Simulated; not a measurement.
# Mo_C in C (Fd-3m), charge 0, part 2 of 2

Aim: the structure, spin and electronic states of Mo_C in C (Fd-3m) with charge 0. The model is a cell of 128 host atoms with 1 C taken out and 1 Mo put in.

Plane-wave PAW DFT, PBEsol; relaxation and single points of a defect supercell.

So far: Set-up; Relaxation, PBEsol.

### 3. Levels and charges at this geometry

Level of this step: plane-wave PAW DFT, PBEsol; single point of a neutral defect supercell on the structure relaxed with PBEsol; PAW set soft_1.

Defect states can disperse in a cell of this size, so the energy is taken again at a 2×2×2 shifted mesh, on the relaxed structure. This run also reports how far each state near the gap is spread, and the spin density at the nuclei.

The sampling is now a 2×2×2 shifted mesh.

Input file q0_M2.point/input.yaml:

```yaml
crystal:
  checkpoint: "../q0_M2.relax.run"
  host: checkpoint
basis:
  ecutwfc: 420
  xc_grid: 2
hamiltonian:
  xc: pbesol
  pseudopotentials: { kind: paw, paw: { folder: soft_1 }, xc_functional: pbe }
kpoints:
  mp_grid: { grid: [2, 2, 2], shift: [0.5, 0.5, 0.5] }
magnetization:
  spin_polarized: true
  initial_magnetization: 2
  spin_locking: { lock_magnetization: hard }
scf:
  occupations: { method: fermi_dirac, width: 0.01 }
  max_iter: 100
output:
  forces: true
  eigenvalues: true
  charged_corrections:
    epsilon: 5.87
    static_epsilon: 5.87
    defect_position: [0.5, 0.5, 0.5]
  eigenstates: { localisation: true }
  populations: true
  efg: {}
  band_densities: [{ bands: [v1, v1] }, { bands: [c1, c1] }]
  write_density: true
  write_potential: true
  volumetric_format: npy
  elf: true
checkpoint:
  read: "../q0_M2.relax.run"
  write: "../q0_M2.point.run"
  compress: false
  write_wavefunctions: false
  write_every: 100000
```

Run with:

```
dft run input.yaml --threads 4 --pin off --max-ram 7536MiB --backend cpu --events-out ev --progress --plain --runs-dir out
```

Numbers of over 12 decimals in the logs are rounded to 6 here.

What it wrote:

```text
[...]
crystal.checkpoint: the structure is that of <dir>, a `relax` run, at its step 6: its result, under pbesol at a charge of 0 e; 128 atoms read, 0 with a starting moment; crystal.structure_sha256 for this input is
Mo: output.efg is read without spin–orbit coupling, which moves field gradients at and beside such atoms by some per cent and up to a factor of two; PAW files take it under magnetization.noncollinear and magnetization.spin_orbit
[...]
Crystal: 128 atoms, lattice volume = 718.100 Å³
Basis set: ecut = 420 eV, 14163 PW (Γ), exchange–correlation on 144×144×144 points (8 copies of the dense FFT grid, shifted against one another)
Bands: 390, of which v1, the nominal top of the filled ones, is band 261 counted from 1 (260 counted from 0)
Symmetry: 1 space group operations
[...]
k-points: 4 of 8 (time reversal used)
[...]
Stability of the state it starts from, as read at its close in the collinear treatment: not read negative (Ritz values of 1 − χ₀K, real part plus size of imaginary part, from 0.93 to 1.1, by its mixing steps under no symmetry); [...]
Starting moments: Σ|m| = 2 μB on 128 of 128 sites; this step starts from the density that it was given
[...]
iter 1 solved again at ethr=5.72e-6 eV; its pass at ethr=3.10e-3 eV (dr2=2.99e-2 eV) is discarded
[...]
SCF iter   7: F=-36211.738711 eV  HF=-36211.738711 eV  |F-HF|=9.68e-10  |Δ(HF+E_count)|=   1.90e-8  Δρ=5.39e-7 (↑5.39e-7 ↓5.31e-7)  dr2=4.60e-9  dr2_m=1.71e-10  M=2.000 μB ∫|m|=2.178 μB  ethr=1.92e-11  ⟨swp⟩=13.0  Hψ=16793  notcnv=0
SCF 1 converged in 7 iterations: F = -36211.738711 eV  dr2 = 4.60e-9
[...]
SCF converged after 7 iterations
[...]
Magnetization: 2.0000 μB (262.0000 up, 260.0000 down)
Absolute magnetization: 2.1787 μB (∫|ρ↑−ρ↓|, with the PAW one-centre terms)
[...]
Per-site moments (μB) at R_I (Å): [(-8.114617919464705e-7, 0.634235), (-4.400552358249015e-5, 0.634018), (3.304717935629175e-5, 0.633744), [... 125 left out ...]
Free energy (F): -36211.738711 eV
[...]
Internal energy: -36211.738711 eV  (E = F + TS)
E sigma→0 (E₀):  -36211.738711 eV
Fermi energy:    15.790606 (↑ 16.612540, ↓ 15.068783) eV
[...]
--- Forces (eV/Å), atoms counted from 1 ---
  atom   1  C      0.03258381     0.03234475     0.03232147
  atom   2  C     -0.03232379    -0.03195141    -0.03352940
  [... 51 atoms left out ...]
  atom  54  C     -0.26491417     0.01506132     0.02162696
  [... 23 atoms left out ...]
  atom  78  C      0.01380086    -0.26892927     0.01958754
  [... 5 atoms left out ...]
  atom  84  C      0.01941654     0.01744308    -0.27524362
  atom  85  Mo     0.21493913     0.20660127     0.20237036
  atom  86  C     -0.08905790    -0.09959541    -0.09054967
  atom  87  C      0.05557815     0.05014770    -0.01009527
  [... 5 atoms left out ...]
  atom  93  C      0.05342501    -0.00318592     0.05050487
  [... 15 atoms left out ...]
  atom 109  C     -0.07869745     0.17971530    -0.09981069
  [... 5 atoms left out ...]
  atom 115  C     -0.07775737    -0.09936498     0.18364834
  [... 1 atom left out ...]
  atom 117  C     -0.00673157     0.05286657     0.05513636
  [... 11 atoms left out ...]
  max |Σ_I F_I| component: 7.16e-6 eV/Å
--- PAW observables at the nuclei: V_zz in 10²¹ V/m², potentials from the cell's mean, atoms counted from 1 ---
  [... 106 lines on atoms farther from the defect left out ...]
  atom  54  C  V_zz =    -3.735685   η = 0.0291   by run symmetry: allowed
            electrostatic potential = -421.259303 V   contact ρ = 860.146621 e/Å³   contact ρ_s (e/Å³): all electrons -0.118027, valence -0.142348
  [... 46 lines on atoms farther from the defect left out ...]
  atom  78  C  V_zz =    -3.735855   η = 0.0293   by run symmetry: allowed
[...]
atom  84  C  V_zz =    -3.736932   η = 0.0293   by run symmetry: allowed
[...]
atom  85  Mo V_zz =    +0.528534   η = 0.0517   by run symmetry: allowed
[...]
atom  86  C  V_zz =    -3.668229   η = 0.0009   by run symmetry: allowed
[...]
atom  87  C  V_zz =    -0.540455   η = 0.0453   by run symmetry: allowed
[...]
atom  93  C  V_zz =    -0.539421   η = 0.0446   by run symmetry: allowed
[...]
atom 109  C  V_zz =    -0.558510   η = 0.0802   by run symmetry: allowed
[...]
atom 115  C  V_zz =    -0.559485   η = 0.0813   by run symmetry: allowed
[...]
atom 117  C  V_zz =    -0.540519   η = 0.0465   by run symmetry: allowed
[...]
--- Band table (eV; the first three rows and the last of 8) ---
[...]
[... further k-points left out ...]
--- Löwdin populations: 128 sites ---
  site symbol       q [e]    m [muB]
     0      C      3.9873     0.0000
     1      C      3.9875    -0.0001
  [... 51 atoms left out ...]
    53      C      4.1228    -0.0287
  [... 23 atoms left out ...]
    77      C      4.1226    -0.0287
  [... 5 atoms left out ...]
    83      C      4.1224    -0.0287
    84     Mo     13.3280     1.7207
    85      C      4.1328    -0.0293
    86      C      3.9933     0.0262
  [... 5 atoms left out ...]
    92      C      3.9934     0.0262
  [... 15 atoms left out ...]
   108      C      3.9950     0.0250
  [... 5 atoms left out ...]
   114      C      3.9951     0.0250
  [... 1 atom left out ...]
   116      C      3.9934     0.0263
  [... 11 atoms left out ...]
  spilling = 0.003264 (of n_electrons = 522.000000)
--- Band densities, each state counted as filled ---
  window                                       electrons  max residual (eV)  cut levels
  bands: [v1, v1]                    1.000000 + 1.000000             3.6e-4           2
  bands: [c1, c1]                    1.000000 + 1.000000             3.6e-4           2
```

The job ended after 3.8 min (4 threads of Arm Neoverse V2, shared host; peak memory 5.7 GiB).

In the SCF lines HF is the Harris–Foulkes energy and dr2 the Hartree energy of the density residual, in eV; the loop may stop once dr2 is under the threshold and the program's other checks hold. Hψ counts applications of the Hamiltonian.

Under PBEsol at a 2×2×2 shifted mesh the largest force component on this structure is 0.28 eV/Å, so it isn't at rest in these settings.

States next to the filling edge at the first k-point, on the run's own zero (eigenstates.tsv). The participation number counts the atoms that a state is spread over, of 128; bands count from 0.

```csv
spin,band,energy (eV),occupation,participation,largest share on,share
down,254,13.062,1.00,41.6,C78,0.09
down,255,13.062,1.00,21.6,C54,0.16
down,256,13.064,1.00,21.8,Mo85,0.15
down,257,13.518,1.00,15.3,C86,0.20
down,258,13.663,1.00,89.1,Mo85,0.06
down,259,13.663,1.00,88.8,Mo85,0.06
down,260,16.358,0.00,3.1,Mo85,0.56
down,261,16.359,0.00,3.1,Mo85,0.56
down,262,18.272,0.00,76.7,Mo85,0.06
down,263,18.272,0.00,77.1,Mo85,0.06
down,264,18.302,0.00,52.6,Mo85,0.09
up,256,13.011,1.00,72.2,C54,0.04
up,257,13.393,1.00,19.9,C86,0.16
up,258,13.617,1.00,111.7,Mo85,0.04
up,259,13.617,1.00,111.6,Mo85,0.04
up,260,15.050,1.00,2.8,Mo85,0.59
up,261,15.051,1.00,2.8,Mo85,0.59
up,262,18.196,0.00,49.8,Mo85,0.09
up,263,18.197,0.00,48.4,Mo85,0.10
up,264,18.197,0.00,43.1,Mo85,0.10
up,265,18.408,0.00,116.1,C79,0.02
up,266,18.408,0.00,116.1,C55,0.01
```

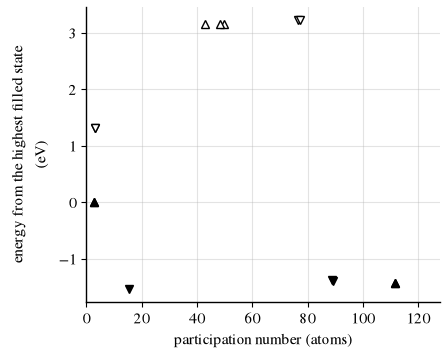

States next to the filling edge at the first k-point: energy against spread. Filled marks are occupied, open marks empty; triangles up and down are the spins.

Under PBEsol at the first k-point of a 2×2×2 shifted mesh, the highest filled state is spin up, spread over 3 of 128 atoms, and the lowest empty one, 1.31 eV above it, is spin down, spread over 3 of 128 atoms.

Valence electrons by atom (Löwdin), nearest atoms first, with the excess over far atoms of the same element, which can also hold differences between inequivalent host sites (the log counts sites from 0):

```csv
atom,distance from the centre (Å),electrons,excess
Mo85,0.03,13.328,-
C86,1.84,4.133,0.145
C78,1.86,4.123,0.135
C84,1.86,4.122,0.135
C54,1.87,4.123,0.135
C117,2.56,3.993,0.006
C109,2.57,3.995,0.007
C115,2.57,3.995,0.007
```

The largest moments in the atoms' spheres: Mo85 0.76, C53 0.02, C77 0.02, C83 0.02, C117 0.01, C93 0.01 μB.

Contact couplings A = (2/3) μ0 ge μB gN μN ρs / (2S h), for each element's most abundant magnetic isotope:

```csv
atom,isotope,distance from the centre (Å),contact spin density (e/Å³),A (MHz)
Mo85,95Mo,0.03,-1.63,35.4
C53,13C,2.58,0.280,23.3
C77,13C,2.57,0.280,23.3
C83,13C,2.57,0.280,23.3
C117,13C,2.56,0.274,22.8
C93,13C,2.57,0.273,22.8
C87,13C,2.57,0.273,22.7
C109,13C,2.57,0.249,20.7
C61,13C,2.57,0.249,20.7
C115,13C,2.57,0.249,20.7
```

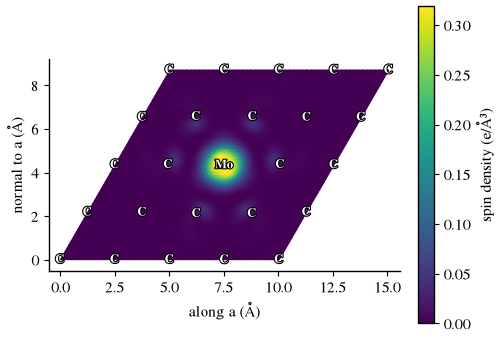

Spin density in the ac plane at fractional y = 0.500, through the centre, with atoms of C and Mo within 0.45 Å of it.

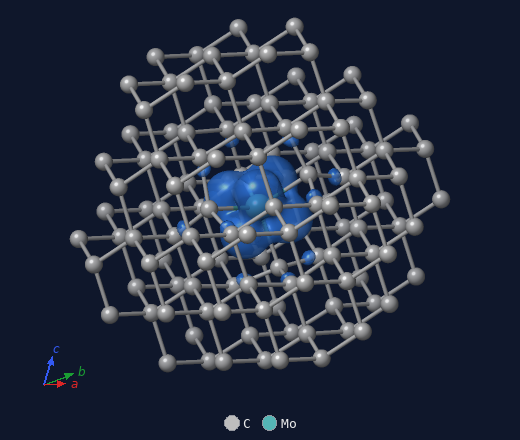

Surface of spin density = 0.038 e/Å³, which holds about 70 % of the integral of its size. Atoms within 5.5 Å of the centre are drawn.

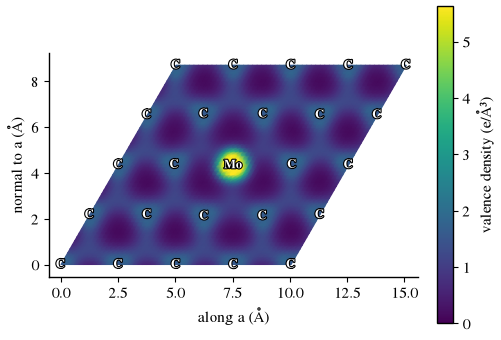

Valence density in the ac plane at fractional y = 0.500, through the centre, with atoms of C and Mo within 0.45 Å of it. It is the smooth field of the valence electrons, not physical close to the nuclei.

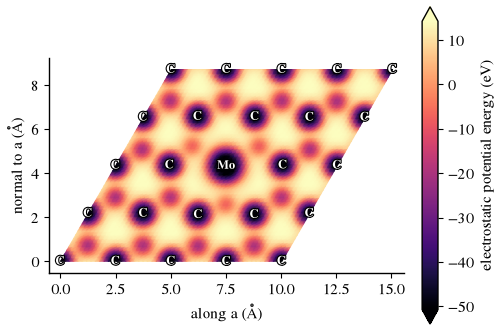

Electrostatic potential energy in the ac plane at fractional y = 0.500, through the centre, with atoms of C and Mo within 0.45 Å of it. With pseudopotentials it is smooth inside the atoms' cores, unlike the true potential.

### 4. Outcome

```yaml
charge: 0
total_moment: 2.00 μB, locked in the input
energy_gained_in_the_first_finished_relaxation_of_this_state_as_set_up: 23.13 eV, from the randomly displaced start
largest_displacement_from_the_ideal_sites: 0.32 Å
neighbours_of_mo85: C 1.85, C 1.85, C 1.85, C 1.87, C 2.55, C 2.55, C 2.55, C 2.57, C 2.57, C 2.57, C 2.57, C 2.57, C 2.57, C 2.59 Å
move_of_mo85_off_its_site: 0.03 Å
highest_filled_state_at_the_first_k_point: spin up, spread over 3 of 128 atoms
lowest_empty_state_at_the_first_k_point: 1.31 eV above it, spin down, spread over 3 of 128 atoms
```

In words: At charge 0 the cell relaxes by 23.13 eV from its start (a figure that depends in part on that start) in its first finished relaxation; after the last one (PBEsol) atoms stand up to 0.32 Å from the ideal sites; at the first k-point the highest filled state is spread over 3 of 128 atoms and the lowest empty one lies 1.31 eV above it. place-levels (PBEsol) holds charge 0 at 2 μB (lowest) and 0 μB (0.53 eV over the lowest), and puts (+1/0) at 0.33 eV and (0/−1) at 3.16 eV above the valence top, with a gap of 4.02 eV. The energy fell by 23.134 eV from the randomly displaced start; against the sites as typed, C84 ends farthest off, by 0.32 Å, once the mean shift is taken out. What this leaves open: PBEsol makes the gap too small and tends to spread out bound carriers; force components of up to 0.28 eV/Å remain in a run at the final settings.

[Logs are printed without paths, hosts, clocks, repeated set-up lines and the standing remarks that a program may print on its own settings, such as how far it seeks lower states.]

[Hosts, paths, dates, database ids (printed as entryN), source tags and the programs' standing remarks are cut or masked in the printed files.]

[A defect's name tells the site on which it was built; relaxed atoms can leave that site.]

[For some hosts the program warned that the k-mesh of the response run may be too coarse for force constants and the static dielectric constant; such warnings are not shown here.]
